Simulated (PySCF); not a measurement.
## Density-of-states run of Au (part 1 of 3)

Au (1 atom in the cell), computed with Kohn-Sham DFT of a periodic cell in Gaussian orbitals, PBE, DZVP-MOLOPT-SR/GTH-PBE, no spin polarisation (PySCF 2.14.0).

The structure derives from an entry of the Crystallography Open Database. Its volume is 1.25 times that of the source entry. It belongs to a series of runs on one base structure; here: volume = 1.25.

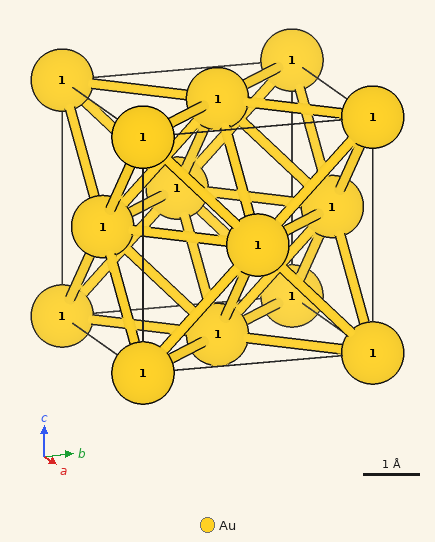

*The input geometry (ball-and-stick view of the cell 4 times as large as that of the calculation, set on its symmetry axes, seen slightly off an axis; atoms are numbered from 1 in the order of the input). An atom can appear more than once, as a periodic image.*

Input:
```python
import json
import numpy as np
from pyscf.pbc import gto, scf, dft, df
from pyscf.pbc.tools import pyscf_ase
import spglib
from ase import Atoms
from ase.io import read

conv = read('Au.cif')
a, x, z = spglib.find_primitive((conv.cell[:], conv.get_scaled_positions(), conv.numbers), symprec=1e-4)
atoms = Atoms(z, cell=a, scaled_positions=x, pbc=True)
cell = pyscf_ase.cell_from_ase(atoms)
cell.basis = 'DZVP-MOLOPT-SR-GTH-q11'
cell.pseudo = 'GTH-PBE-q11'
cell.ke_cutoff = 88  # hartree
cell.exp_to_discard = 0.02
cell.precision = 1e-08
cell.space_group_symmetry = True
cell.symmorphic = False
cell.max_memory = 5880  # MB
cell.verbose = 4
cell.build()

res = {}
kpts = cell.make_kpts([6, 6, 6], space_group_symmetry=True, time_reversal_symmetry=True)
cell.space_group_symmetry = False  # the mesh holds the operations; no search on the supercells of the integral code
mf = dft.KRKS(cell, kpts, xc='pbe')
mf = mf.multigrid_numint()
mf = mf.smearing(sigma=0.00183747, method='fermi')  # hartree
mf.conv_tol = 1e-07
mf.max_cycle = 60

atoms.calc = pyscf_ase.PySCF(method=mf)
print('ASE energy = %.8f eV' % atoms.get_potential_energy())
mf = atoms.calc.method_scan
res.update(converged=bool(mf.converged), e_tot=mf.e_tot, nelec=cell.nelectron, nao=cell.nao, mesh=list(map(int, cell.mesh)), a=cell.lattice_vectors().tolist(), coords=cell.atom_coords().tolist(),
           mo_energy=[np.real(x).tolist() for x in mf.mo_energy], mo_occ=[np.real(x).tolist() for x in mf.mo_occ])
res.update(e_free=mf.e_free, e_zero=mf.e_zero)
res.update(kpts=kpts.kpts_scaled_ibz.tolist(), weights=kpts.weights_ibz.tolist())
res['parts'] = {k: float(np.real(v)) for k, v in mf.scf_summary.items() if np.isscalar(v)}
json.dump(res, open('results.json', 'w'))
if not mf.converged:
    raise SystemExit('SCF not converged')

print('levels (eV)')
for i, kp in enumerate(res['kpts'][:40]):
    print('k %7.4f %7.4f %7.4f  ' % tuple(kp), ' '.join('%.3f' % (x * 27.211386) for x in res['mo_energy'][i][:11]))

mf = mf.to_khf()  # unfold to the whole mesh
kpts = mf.kpts
# Mulliken populations
dm, s = np.asarray(mf.make_rdm1()), np.asarray(mf.get_ovlp())
sites = cell.aoslice_by_atom()[:, 2:]
tot = np.einsum('kij,kji->i', dm, s).real / len(kpts)
res['mulliken'] = [cell.atom_charge(i) - tot[a0:a1].sum() for i, (a0, a1) in enumerate(sites)]
print('Mulliken charges', np.round(res['mulliken'], 5))

# density of states, Gaussians of 0.15 eV
e = np.asarray(mf.mo_energy).real.reshape(1, -1) * 27.211386
ef = mf.get_fermi()
ef = np.max(ef) * 27.211386
x = np.arange(-15, 10.01, 0.1) + round(ef, 1)
dos = np.exp(-((x[:, None, None] - e) / 0.15) ** 2 / 2).sum(-1).T / (0.15 * np.sqrt(2 * np.pi) * len(kpts)) * 2
res.update(dos_e=x.tolist(), dos=dos.tolist())
for a, b in zip(x[::5], dos.T[::5]):
    print('%8.2f' % a, ' '.join('%9.4f' % y for y in b))
res['done'] = True
json.dump(res, open('results.json', 'w'))
```

File Au.cif:
```
data_Au
_cell_length_a 4.38427459
_cell_length_b 4.38427459
_cell_length_c 4.38427459
_cell_angle_alpha 90.00000000
_cell_angle_beta 90.00000000
_cell_angle_gamma 90.00000000
_space_group_name_H-M_alt 'Fm-3m'
_space_group_name_Hall '-F 4 2 3'
_space_group_IT_number 225
loop_
_space_group_symop_operation_xyz
'x,y,z'
'-x,-y,-z'
'-y,x,z'
'y,-x,-z'
'-x,-y,z'
'x,y,-z'
'y,-x,z'
'-y,x,-z'
'x,-y,-z'
'-x,y,z'
'-y,-x,-z'
'y,x,z'
'-x,y,-z'
'x,-y,z'
'y,x,-z'
'-y,-x,z'
'z,x,y'
'-z,-x,-y'
'z,-y,x'
'-z,y,-x'
'z,-x,-y'
'-z,x,y'
'z,y,-x'
'-z,-y,x'
'-z,x,-y'
'z,-x,y'
'-z,-y,-x'
'z,y,x'
'-z,-x,y'
'z,x,-y'
'-z,y,x'
'z,-y,-x'
'y,z,x'
'-y,-z,-x'
'x,z,-y'
'-x,-z,y'
'-y,z,-x'
'y,-z,x'
'-x,z,y'
'x,-z,-y'
'-y,-z,x'
'y,z,-x'
'-x,-z,-y'
'x,z,y'
'y,-z,-x'
'-y,z,x'
'x,-z,y'
'-x,z,-y'
'x,y+1/2,z+1/2'
'-x,-y+1/2,-z+1/2'
'-y,x+1/2,z+1/2'
'y,-x+1/2,-z+1/2'
'-x,-y+1/2,z+1/2'
'x,y+1/2,-z+1/2'
'y,-x+1/2,z+1/2'
'-y,x+1/2,-z+1/2'
'x,-y+1/2,-z+1/2'
'-x,y+1/2,z+1/2'
'-y,-x+1/2,-z+1/2'
'y,x+1/2,z+1/2'
'-x,y+1/2,-z+1/2'
'x,-y+1/2,z+1/2'
'y,x+1/2,-z+1/2'
'-y,-x+1/2,z+1/2'
'z,x+1/2,y+1/2'
'-z,-x+1/2,-y+1/2'
'z,-y+1/2,x+1/2'
'-z,y+1/2,-x+1/2'
'z,-x+1/2,-y+1/2'
'-z,x+1/2,y+1/2'
'z,y+1/2,-x+1/2'
'-z,-y+1/2,x+1/2'
'-z,x+1/2,-y+1/2'
'z,-x+1/2,y+1/2'
'-z,-y+1/2,-x+1/2'
'z,y+1/2,x+1/2'
'-z,-x+1/2,y+1/2'
'z,x+1/2,-y+1/2'
'-z,y+1/2,x+1/2'
'z,-y+1/2,-x+1/2'
'y,z+1/2,x+1/2'
'-y,-z+1/2,-x+1/2'
'x,z+1/2,-y+1/2'
'-x,-z+1/2,y+1/2'
'-y,z+1/2,-x+1/2'
'y,-z+1/2,x+1/2'
'-x,z+1/2,y+1/2'
'x,-z+1/2,-y+1/2'
'-y,-z+1/2,x+1/2'
'y,z+1/2,-x+1/2'
'-x,-z+1/2,-y+1/2'
'x,z+1/2,y+1/2'
'y,-z+1/2,-x+1/2'
'-y,z+1/2,x+1/2'
'x,-z+1/2,y+1/2'
'-x,z+1/2,-y+1/2'
'x+1/2,y,z+1/2'
'-x+1/2,-y,-z+1/2'
'-y+1/2,x,z+1/2'
'y+1/2,-x,-z+1/2'
'-x+1/2,-y,z+1/2'
'x+1/2,y,-z+1/2'
'y+1/2,-x,z+1/2'
'-y+1/2,x,-z+1/2'
'x+1/2,-y,-z+1/2'
'-x+1/2,y,z+1/2'
'-y+1/2,-x,-z+1/2'
'y+1/2,x,z+1/2'
'-x+1/2,y,-z+1/2'
'x+1/2,-y,z+1/2'
'y+1/2,x,-z+1/2'
'-y+1/2,-x,z+1/2'
'z+1/2,x,y+1/2'
'-z+1/2,-x,-y+1/2'
'z+1/2,-y,x+1/2'
'-z+1/2,y,-x+1/2'
'z+1/2,-x,-y+1/2'
'-z+1/2,x,y+1/2'
'z+1/2,y,-x+1/2'
'-z+1/2,-y,x+1/2'
'-z+1/2,x,-y+1/2'
'z+1/2,-x,y+1/2'
'-z+1/2,-y,-x+1/2'
'z+1/2,y,x+1/2'
'-z+1/2,-x,y+1/2'
'z+1/2,x,-y+1/2'
'-z+1/2,y,x+1/2'
'z+1/2,-y,-x+1/2'
'y+1/2,z,x+1/2'
'-y+1/2,-z,-x+1/2'
'x+1/2,z,-y+1/2'
'-x+1/2,-z,y+1/2'
'-y+1/2,z,-x+1/2'
'y+1/2,-z,x+1/2'
'-x+1/2,z,y+1/2'
'x+1/2,-z,-y+1/2'
'-y+1/2,-z,x+1/2'
'y+1/2,z,-x+1/2'
'-x+1/2,-z,-y+1/2'
'x+1/2,z,y+1/2'
'y+1/2,-z,-x+1/2'
'-y+1/2,z,x+1/2'
'x+1/2,-z,y+1/2'
'-x+1/2,z,-y+1/2'
'x+1/2,y+1/2,z'
'-x+1/2,-y+1/2,-z'
'-y+1/2,x+1/2,z'
'y+1/2,-x+1/2,-z'
'-x+1/2,-y+1/2,z'
'x+1/2,y+1/2,-z'
'y+1/2,-x+1/2,z'
'-y+1/2,x+1/2,-z'
'x+1/2,-y+1/2,-z'
'-x+1/2,y+1/2,z'
'-y+1/2,-x+1/2,-z'
'y+1/2,x+1/2,z'
'-x+1/2,y+1/2,-z'
'x+1/2,-y+1/2,z'
'y+1/2,x+1/2,-z'
'-y+1/2,-x+1/2,z'
'z+1/2,x+1/2,y'
'-z+1/2,-x+1/2,-y'
'z+1/2,-y+1/2,x'
'-z+1/2,y+1/2,-x'
'z+1/2,-x+1/2,-y'
'-z+1/2,x+1/2,y'
'z+1/2,y+1/2,-x'
'-z+1/2,-y+1/2,x'
'-z+1/2,x+1/2,-y'
'z+1/2,-x+1/2,y'
'-z+1/2,-y+1/2,-x'
'z+1/2,y+1/2,x'
'-z+1/2,-x+1/2,y'
'z+1/2,x+1/2,-y'
'-z+1/2,y+1/2,x'
'z+1/2,-y+1/2,-x'
'y+1/2,z+1/2,x'
'-y+1/2,-z+1/2,-x'
'x+1/2,z+1/2,-y'
'-x+1/2,-z+1/2,y'
'-y+1/2,z+1/2,-x'
'y+1/2,-z+1/2,x'
'-x+1/2,z+1/2,y'
'x+1/2,-z+1/2,-y'
'-y+1/2,-z+1/2,x'
'y+1/2,z+1/2,-x'
'-x+1/2,-z+1/2,-y'
'x+1/2,z+1/2,y'
'y+1/2,-z+1/2,-x'
'-y+1/2,z+1/2,x'
'x+1/2,-z+1/2,y'
'-x+1/2,z+1/2,-y'
loop_
_atom_site_label
_atom_site_type_symbol
_atom_site_symmetry_multiplicity
_atom_site_Wyckoff_symbol
_atom_site_fract_x
_atom_site_fract_y
_atom_site_fract_z
_atom_site_occupancy
Au1 Au 4 a 0.0000000000 0.0000000000 0.0000000000 1
```

Machine: 4 threads of Intel Xeon (Granite Rapids), 96 GiB of memory available, shared host.

Launch command:
```bash
OMP_NUM_THREADS=4 python -u run.py > log
```

What the program printed:
```
UserWarning: Electron number 11 and spin 0 are not consistent in cell

  warnings.warn('Electron number %d and spin %d are not consistent '
Discarded 0 diffused primitive functions, 0 contracted functions

PySCF version 2.14.0

[INPUT] verbose = 4
[INPUT] num. atoms = 1
[INPUT] num. electrons = 11
[INPUT] charge = 0
[INPUT] spin (= nelec alpha-beta = 2S) = 0
[INPUT] symmetry False subgroup None
[INPUT] Mole.unit = angstrom
[INPUT] Symbol           X                Y                Z      unit          X                Y                Z       unit  Magmom
[INPUT]  1 Au     0.000000000000   0.000000000000   0.000000000000 AA    0.000000000000   0.000000000000   0.000000000000 Bohr   0.0

nuclear repulsion = -33.4799681769845
number of shells = 4
number of NR pGTOs = 80
number of NR cGTOs = 25
basis = DZVP-MOLOPT-SR-GTH-q11
ecp = {}
lattice vectors  a1 [0.000000000, 4.142539115, 4.142539115]
                 a2 [4.142539115, 0.000000000, 4.142539115]
                 a3 [4.142539115, 4.142539115, 0.000000000]
dimension = 3
low_dim_ft_type = None
Cell volume = 142.177
exp_to_discard = 0.02
rcut = 29.394077174299394 (nimgs = [7 7 7])
precision = 1e-08
pseudo = GTH-PBE-q11
ke_cutoff = 88
    = [27 27 27] mesh (19683 PWs)
[Cell] Point group symbol:  m-3m
time reversal: False
k-points in IBZ                         weights
  0:  0.000000,  0.000000,  0.000000    1/216
  1:  0.500000,  0.500000,  0.000000    3/216
  2:  0.500000,  0.500000,  0.500000    4/216
  3:  0.666667,  0.666667,  0.000000    6/216
  4:  0.666667,  0.666667,  0.333333    12/216
  5:  0.666667,  0.666667,  0.666667    8/216
  6:  0.833333,  0.500000,  0.333333    12/216
  7:  0.833333,  0.500000,  0.500000    24/216
  8:  0.833333,  0.666667,  0.333333    24/216
  9:  0.833333,  0.666667,  0.500000    24/216
 10:  0.833333,  0.833333, -0.000000    6/216
 11:  0.833333,  0.833333,  0.166667    24/216
 12:  0.833333,  0.833333,  0.333333    24/216
 13:  0.833333,  0.833333,  0.500000    24/216
 14:  0.833333,  0.833333,  0.666667    12/216
 15:  0.833333,  0.833333,  0.833333    8/216
Create scanner for <class 'pyscf.pbc.scf.smearing.SmearingKsymAdaptedKRKS'>
Set new lattice vectors
[[0.        2.1921373 2.1921373]
 [2.1921373 0.        2.1921373]
 [2.1921373 2.1921373 0.       ]]
New geometry
   1 Au     0.000000000000   0.000000000000   0.000000000000 AA    0.000000000000   0.000000000000   0.000000000000 Bohr
Discarded 0 diffused primitive functions, 0 contracted functions
time reversal: False
k-points in IBZ                         weights
  0:  0.000000,  0.000000,  0.000000    1/216
  1: -0.000000, -0.000000,  0.166667    1/216
  2: -0.000000, -0.000000,  0.333333    1/216
  3: -0.000000, -0.000000,  0.500000    1/216
  4: -0.000000, -0.000000,  0.666667    1/216
  5:  0.000000,  0.000000,  0.833333    1/216
  6:  0.000000,  0.166667, -0.000000    1/216
  7:  0.000000,  0.166667,  0.166667    1/216
  8: -0.000000,  0.166667,  0.333333    1/216
  9: -0.000000,  0.166667,  0.500000    1/216
 10: -0.000000,  0.166667,  0.666667    1/216
 11: -0.000000,  0.166667,  0.833333    1/216
 12:  0.000000,  0.333333, -0.000000    1/216
 13:  0.000000,  0.333333,  0.166667    1/216
 14:  0.000000,  0.333333,  0.333333    1/216
 15: -0.000000,  0.333333,  0.500000    1/216
 16: -0.000000,  0.333333,  0.666667    1/216
 17: -0.000000,  0.333333,  0.833333    1/216
 18:  0.000000,  0.500000, -0.000000    1/216
 19:  0.000000,  0.500000,  0.166667    1/216
 20: -0.000000,  0.500000,  0.333333    1/216
 21:  0.000000,  0.500000,  0.500000    1/216
 22: -0.000000,  0.500000,  0.666667    1/216
 23:  0.000000,  0.500000,  0.833333    1/216
 24:  0.000000,  0.666667, -0.000000    1/216
 25:  0.000000,  0.666667,  0.166667    1/216
 26:  0.000000,  0.666667,  0.333333    1/216
 27:  0.000000,  0.666667,  0.500000    1/216
 28:  0.000000,  0.666667,  0.666667    1/216
 29:  0.000000,  0.666667,  0.833333    1/216
 30: -0.000000,  0.833333,  0.000000    1/216
 31:  0.000000,  0.833333,  0.166667    1/216
 32:  0.000000,  0.833333,  0.333333    1/216
 33:  0.000000,  0.833333,  0.500000    1/216
 34: -0.000000,  0.833333,  0.666667    1/216
 35: -0.000000,  0.833333,  0.833333    1/216
 36:  0.166667,  0.000000,  0.000000    1/216
 37:  0.166667,  0.000000,  0.166667    1/216
 38:  0.166667, -0.000000,  0.333333    1/216
 39:  0.166667, -0.000000,  0.500000    1/216
 40:  0.166667, -0.000000,  0.666667    1/216
 41:  0.166667, -0.000000,  0.833333    1/216
 42:  0.166667,  0.166667,  0.000000    1/216
 43:  0.166667,  0.166667,  0.166667    1/216
 44:  0.166667,  0.166667,  0.333333    1/216
 45:  0.166667,  0.166667,  0.500000    1/216
 46:  0.166667,  0.166667,  0.666667    1/216
 47:  0.166667,  0.166667,  0.833333    1/216
 48:  0.166667,  0.333333, -0.000000    1/216
 49:  0.166667,  0.333333,  0.166667    1/216
 50:  0.166667,  0.333333,  0.333333    1/216
 51:  0.166667,  0.333333,  0.500000    1/216
 52:  0.166667,  0.333333,  0.666667    1/216
 53:  0.166667,  0.333333,  0.833333    1/216
 54:  0.166667,  0.500000, -0.000000    1/216
 55:  0.166667,  0.500000,  0.166667    1/216
 56:  0.166667,  0.500000,  0.333333    1/216
 57:  0.166667,  0.500000,  0.500000    1/216
 58:  0.166667,  0.500000,  0.666667    1/216
 59:  0.166667,  0.500000,  0.833333    1/216
 60:  0.166667,  0.666667, -0.000000    1/216
 61:  0.166667,  0.666667,  0.166667    1/216
 62:  0.166667,  0.666667,  0.333333    1/216
 63:  0.166667,  0.666667,  0.500000    1/216
```
